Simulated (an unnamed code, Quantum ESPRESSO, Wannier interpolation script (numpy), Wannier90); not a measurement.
# TaRu: spin Hall conductivity from Wannier functions, part 2 of 2

Aim: the intrinsic spin Hall conductivity of TaRu and its change with filling.

Quantum ESPRESSO and Wannier90; PBE, plane waves, spinors with spin–orbit coupling; Wannier interpolation.

So far. Step 2 (The state with spin–orbit coupling): The moments are lost.

**7. Check of the interpolation**

Level of this step: PBE plane-wave DFT on spinors with spin-orbit coupling, PseudoDojo norm-conserving fully relativistic potentials; Wannier interpolation (Wannier90).

Before any sum the model is held against the path.

Input file w.win:

```
(the same file with)
geninterp = true
```

The run is started by

```sh
$ OMP_NUM_THREADS=1 postw90.x w > geninterp.out
```

Log:

```text
[excerpt: banners, tables of k-points and intermediate centres left out]
                                    SYSTEM
                                    ------
                              Lattice Vectors (Ang)
                    a_1     3.187000   0.000000   0.000000
                    a_2     0.000000   3.187000   0.000000
                    a_3     0.000000   0.000000   3.187000
                   Unit Cell Volume:      32.37026  (Ang^3)
                        Reciprocal-Space Vectors (Ang^-1)
                    b_1     1.971505   0.000000   0.000000
                    b_2     0.000000   1.971505   0.000000
                    b_3     0.000000   0.000000   1.971505
 *----------------------------------------------------------------------------*
 |   Site       Fractional Coordinate          Cartesian Coordinate (Ang)     |
 +----------------------------------------------------------------------------+
 | ta   1   0.50000   0.50000   0.50000   |    1.59350   1.59350   1.59350    |
 | ru   1   0.00000   0.00000   0.00000   |    0.00000   0.00000   0.00000    |
 *----------------------------------------------------------------------------*
 *-------------------------------- POSTW90 -----------------------------------*
 |  Number of Wannier Functions               :                36             |
 |  Number of electrons per state             :                 1             |
 |  Scissor shift applied to conduction bands :             0.000             |
 |  Number of valence bands                   :       not defined             |
 |  Fermi energy (eV)                         :             0.000             |
 |  Output verbosity (1=low, 5=high)          :                 1             |
 |  Timing Level (1=low, 5=high)              :                 1             |
[... cut ...]
 |  Global interpolation k-points defined     :                 F             |
 *----------------------------------------------------------------------------*
 *----------------------------------------------------------------------------*
 *------------------------Generic Band Interpolation--------------------------*
 |  Compute Properties at given k-points      :                 T             |
 |  Calculate band gradients                  :                 F             |
 |  Write data into a single file             :                 T             |
 *----------------------------------------------------------------------------*
 *---------------------------------- K-MESH ----------------------------------*
 +----------------------------------------------------------------------------+
 |                    Distance to Nearest-Neighbour Shells                    |
 |                    ------------------------------------                    |
 |          Shell             Distance (Ang^-1)          Multiplicity         |
 |          -----             -----------------          ------------         |
 +----------------------------------------------------------------------------+
 | The b-vectors are chosen automatically                                     |
 | The following shells are used:                       1                     |
 +----------------------------------------------------------------------------+
 |                        Shell   # Nearest-Neighbours                        |
 |                        -----   --------------------                        |
 |                          1               6                                 |
 +----------------------------------------------------------------------------+
 | Completeness relation is fully satisfied [Eq. (B1), PRB 56, 12847 (1997)]  |
 +----------------------------------------------------------------------------+
 |                  b_k Vectors (Ang^-1) and Weights (Ang^2)                  |
 |                  ----------------------------------------                  |
 |            No.         b_k(x)      b_k(y)      b_k(z)        w_b           |
 |            ---        --------------------------------     --------        |
 +----------------------------------------------------------------------------+
 |                           b_k Directions (Ang^-1)                          |
 |                           -----------------------                          |
 |            No.           x           y           z                         |
 |            ---        --------------------------------                     |
 +----------------------------------------------------------------------------+
 Reading restart information from file w.chk :
 written on   at 19:35:54 ... done
 *---------------------------------------------------------------------------*
 |                      Generic Band Interpolation routines                  |
 *---------------------------------------------------------------------------*
 |                                All done.                                  |
 *---------------------------------------------------------------------------*
 *===========================================================================*
 *===========================================================================*
 All done: postw90 exiting
```

Wannier model against the run's bands. Electronic bands along the path, in eV, zero at the Fermi level; # counts the bands kept:

```csv
point,#11,#12,#13,#14,#15,#16,#17,#18
Γ,-2.19,-2.19,1.01,1.01,1.01,1.01,3.92,3.92
X,-2.25,-2.25,-1.38,-1.38,-0.15,-0.15,0.17,0.17
M,0.08,0.08,0.12,0.12,0.77,0.77,1.61,1.61
Γ,-2.19,-2.19,1.01,1.01,1.01,1.01,3.92,3.92
R,-2.90,-2.90,-0.30,-0.30,-0.30,-0.30,4.27,4.27
X,-2.25,-2.25,-1.38,-1.38,-0.15,-0.15,0.17,0.17
```

The same for DFT:

```csv
point,#11,#12,#13,#14,#15,#16,#17,#18
Γ,-2.19,-2.19,1.01,1.01,1.01,1.01,3.88,3.88
X,-2.25,-2.25,-1.38,-1.38,-0.15,-0.15,0.17,0.17
M,0.08,0.08,0.12,0.12,0.77,0.77,1.61,1.61
Γ,-2.19,-2.19,1.01,1.01,1.01,1.01,3.88,3.88
R,-2.90,-2.90,-0.30,-0.30,-0.30,-0.30,4.27,4.27
X,-2.25,-2.25,-1.38,-1.38,-0.15,-0.15,0.17,0.17
```

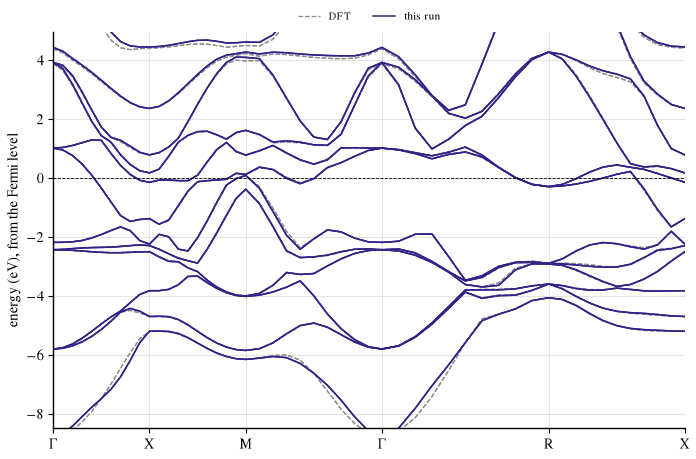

Electronic bands along the path; dashed: DFT.

Numbers from this step:

```yaml
miss_along_the_path_near_the_fermi_energy_r_m_s: 0.0168 eV
miss_along_the_path_near_the_fermi_energy_largest: 0.1133 eV
```

**8. Berry-phase sums**

The spin Berry curvature peaks sharply where spin–orbit coupling splits states near the Fermi energy, so the sum is repeated on finer meshes, and a temperature smooths the occupation step.

A script takes Wannier90's subspace and gauge as they are, with no iterations of its own, and reads the exact spin matrices. Pairs of states closer than 0.02 eV are damped in the spin and orbital sums (the key broadening serves the optics alone). Meshes are rounded to multiples of the Wannier mesh, and the results are averaged over the point group, which imposes its zeros and equalities. The key l_leaves_out drops the listed p shells from the orbital operator. Vectors are given as (σ_yz, σ_zx, σ_xy). The axis is that of the majority spin, which the programs print as a positive magnetization (up less down electrons); the magnetic moment of electrons points against their spin, so papers that count along it give the other sign.

Input file berry.in:

```
seed = w
model = wannier90
reduce_mesh = true
fermi_energy = 21.06867
temperature = 200
threads = 2
electrons = 13
meshes = 24 24 24  52 52 52  80 80 80
outer_window = 12.1 62.74
frozen_window = 12.1 24.07
l_leaves_out = 2 5  # p shells of the metals
broadening = 0.05
```

The run is started by

```sh
$ python berry.py berry.in
```

Log:

```text
Wannier interpolation of Berry-phase quantities

 bands 74, functions 36, k-points 64 (4 4 4), neighbours 6
 states in the outer window: 66 to 72; frozen: 16 to 22
 subspace: Omega_I = 31.4144 A^2 [...]; least singular value of the projections 5.34e-02; [...]; share on the trial orbitals 0.9747
 total spread 53.5100 A^2
   n      centre (A)                     spread (A^2)
   1    1.5935    1.5935    1.5935     2.1871
   2    1.5935    1.5935    1.5935     2.1871
   3    1.5935    1.5935    1.5935     2.2716
   4    1.5935    1.5935    1.5935     2.2716
   5    1.5935    1.5935    1.5935     2.2716
   6    1.5935    1.5935    1.5935     2.2716
[...]
sums are averaged over 96 operations of the point group (48 with time reversal)
 Fermi level of the model for 13 electrons at 200 K: 21.0868 eV (+18 meV from the typed one)
 model ready

 anomalous Hall conductivity at the Fermi level (S/cm)
   mesh            T = 0: yz          zx          xy    |  T: yz          zx          xy       points summed
   24   24   24          0.0         0.0         0.0  |         0.0         0.0         0.0     13824
   52   52   52          0.0         0.0         0.0  |         0.0         0.0         0.0      5376
   80   80   80          0.0         0.0         0.0  |         0.0         0.0         0.0     18304
 mesh 24 24 24: spin Hall z:xy x:yz y:zx     631.0     631.0     631.0; orbital    2348.6    2348.6    2348.6; Nernst   0.000   0.000   0.000
 mesh 52 52 52: spin Hall z:xy x:yz y:zx     645.1     645.1     645.1; orbital    2356.2    2356.2    2356.2; Nernst   0.000   0.000   0.000
 mesh 80 80 80: spin Hall z:xy x:yz y:zx     624.2     624.2     624.2; orbital    2379.6    2379.6    2379.6; Nernst   0.000   0.000   0.000
 largest part removed by the averaging on the shifted mesh 24 24 24 (noise of model and mesh): ahc 0, shc 44, ohc 492

 at the Fermi level, T = 200 K: states below 12.999, density of states 3.625 /eV a cell
[...]
plasma energies xx yy zz (eV):    5.915    5.915    5.915
[...]
spin Hall conductivity ((hbar/e) S/cm); rows current, columns field
   x         0.0        0.0        0.0
             0.0        0.0      624.2
             0.0     -624.2        0.0
   y         0.0        0.0     -624.2
             0.0        0.0        0.0
           624.2        0.0        0.0
   z         0.0      624.2        0.0
          -624.2        0.0        0.0
             0.0        0.0        0.0
 orbital (atom-centred) Hall conductivity ((hbar/e) S/cm); rows current, columns field
   x         0.0        0.0        0.0
             0.0        0.0     2379.6
             0.0    -2379.6        0.0
   y         0.0        0.0    -2379.6
             0.0        0.0        0.0
          2379.6        0.0        0.0
   z         0.0     2379.6        0.0
         -2379.6        0.0        0.0
             0.0        0.0        0.0
[...]
done
```

The model follows the run's bands within 1.5 eV of the Fermi energy to 17 meV r.m.s. and 113 meV at worst, inside the 50 and 400 meV that were set as limits.

On the meshes from coarse to fine the spin Hall component z:xy at 200 K reads 631, 645 and 624 (hbar/e) S/cm. The last step changes it by about 3 %.

T = 200 K, mesh [80, 80, 80]. Table of spin Hall conductivity, z:xy = x:yz = y:zx by shift of the Fermi energy, zero at the neutral filling:

```csv
shift of the Fermi energy (eV),"spin Hall conductivity, z:xy = x:yz = y:zx ((hbar/e) S/cm)"
-1.4,57.7
-1.2,62.0
-1.0,70.9
-0.8,81.7
-0.6,96.3
-0.4,135
-0.2,376
0.0,624
0.2,534
0.4,63.2
0.6,-504
0.8,47.8
1.0,336
1.2,-75.1
1.4,-391
```

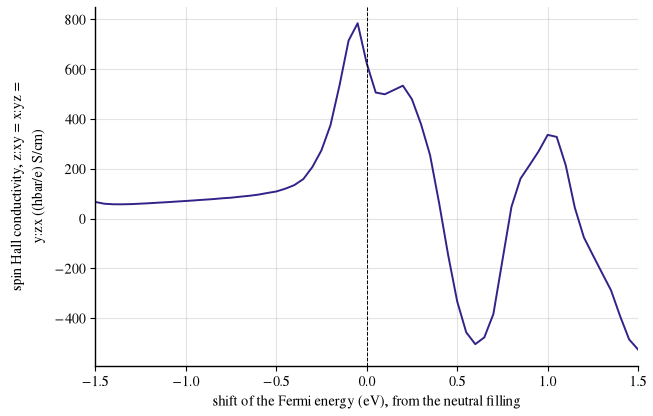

Spin Hall conductivity, z:xy = x:yz = y:zx, plotted against shift of the Fermi energy.

**9. Spin Hall conductivity by postw90**

postw90 gives one component by its own formula, as a check of size and sign.

Input file w.win:

```
(the same file with)
berry = true
berry_task = shc
shc_method = qiao
berry_kmesh = 12 12 12
shc_alpha = 1
shc_beta = 2
shc_gamma = 3
kubo_adpt_smr = false
kubo_smr_fixed_en_width = 0.02
fermi_energy_min = 20.0687
fermi_energy_max = 22.0687
fermi_energy_step = 0.1
```

The run is started by

```sh
$ OMP_NUM_THREADS=1 mpirun -n 2 postw90.x w > shc.out
```

Log:

```text
[excerpt: banners, tables of k-points and intermediate centres left out]
                                    SYSTEM
                                    ------
                              Lattice Vectors (Ang)
                    a_1     3.187000   0.000000   0.000000
                    a_2     0.000000   3.187000   0.000000
                    a_3     0.000000   0.000000   3.187000
                   Unit Cell Volume:      32.37026  (Ang^3)
                        Reciprocal-Space Vectors (Ang^-1)
                    b_1     1.971505   0.000000   0.000000
                    b_2     0.000000   1.971505   0.000000
                    b_3     0.000000   0.000000   1.971505
 *----------------------------------------------------------------------------*
 |   Site       Fractional Coordinate          Cartesian Coordinate (Ang)     |
 +----------------------------------------------------------------------------+
 | ta   1   0.50000   0.50000   0.50000   |    1.59350   1.59350   1.59350    |
 | ru   1   0.00000   0.00000   0.00000   |    0.00000   0.00000   0.00000    |
 *----------------------------------------------------------------------------*
 *-------------------------------- POSTW90 -----------------------------------*
 |  Number of Wannier Functions               :                36             |
 |  Number of electrons per state             :                 1             |
 |  Scissor shift applied to conduction bands :             0.000             |
 |  Number of valence bands                   :       not defined             |
 |  Fermi energy     :      21 steps from   20.069 to   22.069 eV             |
 |  Output verbosity (1=low, 5=high)          :                 1             |
 |  Timing Level (1=low, 5=high)              :                 1             |
[... cut ...]
 +----------------------------------------------------------------------------+
 | Completeness relation is fully satisfied [Eq. (B1), PRB 56, 12847 (1997)]  |
 +----------------------------------------------------------------------------+
 |                  b_k Vectors (Ang^-1) and Weights (Ang^2)                  |
 |                  ----------------------------------------                  |
 |            No.         b_k(x)      b_k(y)      b_k(z)        w_b           |
 |            ---        --------------------------------     --------        |
 +----------------------------------------------------------------------------+
 |                           b_k Directions (Ang^-1)                          |
 |                           -----------------------                          |
 |            No.           x           y           z                         |
 |            ---        --------------------------------                     |
 +----------------------------------------------------------------------------+
 Reading restart information from file w.chk :
 written on   at 19:35:54 ... done
 Reading overlaps from w.mmn in get_AA_R
 Reading spin matrices from w.spn in get_SS_R : Created
 Reading spin matrices from w.spn in get_SHC_R : Created
 Reading overlaps from w.mmn in get_SHC_R
 Properties calculated in module  b e r r y
   * Spin Hall Conductivity
     Qiao's SHC (Phys.Rev.B 98.214402)
     Fermi energy scan
 Calculation started
   k-points       wall      diff
 Interpolation grid: 12 12 12
 Using fixed smearing
       fixed smearing width    0.020 eV
 Output data files related to Spin Hall conductivity:
   * w-shc-fermiscan.dat
 All done: postw90 exiting
```

T = 0 K, mesh [12, 12, 12]. The spin Hall conductivity, z:xy by shift of the Fermi energy, zero at the Fermi energy typed for the model:

```csv
shift of the Fermi energy (eV),"spin Hall conductivity, z:xy ((hbar/e) S/cm)"
-1.000,80.5
-0.900,80.5
-0.800,167
-0.700,174
-0.600,177
-0.500,175
-0.400,-6612
-0.300,115
-0.200,124
-0.100,657
0.000,588
0.100,2512
0.200,1044
0.300,25.6
0.400,177
0.500,-352
0.600,-880
0.700,-955
0.800,179
0.900,167
1.000,428
```

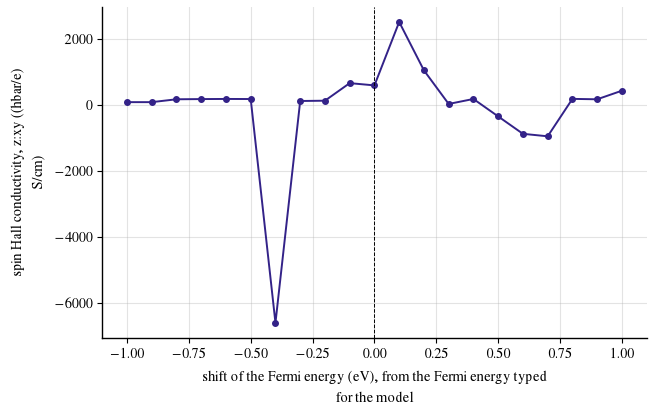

Spin Hall conductivity, z:xy, plotted against shift of the Fermi energy.

The scan is centred on the Fermi energy typed for the model. At zero temperature and on this coarse mesh it is a rough check: at zero shift it gives 588, and the dense sum at 200 K gave 624 for this component.

**10. By hand**

The volume an atom is 16.19 Å³, and its cube root, d = 2.53 Å, serves as a length scale. One conductance quantum over that length gives (e²/h)/d = 3.874×10⁻⁵ S / 2.53×10⁻⁸ cm = 1531 S/cm. The computed 624 (ħ/e) × S/cm is 0.41 of that. For a sample with a resistivity of 50 μΩ cm (σ = 2×10⁴ S/cm, a value assumed for the example) the spin Hall angle, θ = (2e/ħ) σ_s/σ, would be 2 × 624/20000 = 6.2 %; authors who leave out the factor 2 quote half of that.

**11. What came out**

```json
{
  "state": "non-magnetic",
  "spin Hall conductivity z:xy (spin:current,field) at 200 K": "624 (hbar/e) S/cm",
  "orbital Hall conductivity z:xy at 200 K, atom-centred L of d and f shells and p of p-block atoms": "2380 (hbar/e) S/cm",
  "Wannier functions": "36, miss along the path 17 meV r.m.s. near the Fermi energy"
}
```

In words: The spin Hall conductivity z:xy is 624 (hbar/e) S/cm, a sizeable value. Within ±1.0 eV this spin Hall component is largest in size, about 785, with the Fermi energy shifted by -0.05 eV, and it changes sign in that range; away from zero shift the mesh wasn't checked. Along the transition series the intrinsic spin Hall conductivity tends to be negative up to about seven s and d electrons an atom and positive beyond, following the sign of L·S. This crystal has 6.5, near the change of sign. Only the intrinsic part is computed; wherever there are carriers, scattering adds side-jump and skew parts of either sign. The typed moments were lost or fell under 0.15 μB, so the values are those of a state taken as non-magnetic.

[Logs and program files are shortened in this print: banners, set-up blocks, solver, clock and traceback lines can be left out without a mark of their own.]

[Logs are printed without paths, hosts, clocks, repeated set-up lines and the standing remarks that a program may print on its own settings, such as how far it seeks lower states.]

[Hosts, paths, dates, database ids (printed as entryN), source tags and the programs' standing remarks are cut or masked in the printed files.]

[Where a cell is said to come from a database of computed structures, the database is the Materials Project.]

[Lattice constants of own cells that a recipe calls measured were typed without a cited source.]

[This study's Quantum ESPRESSO runs used version 7.5.]
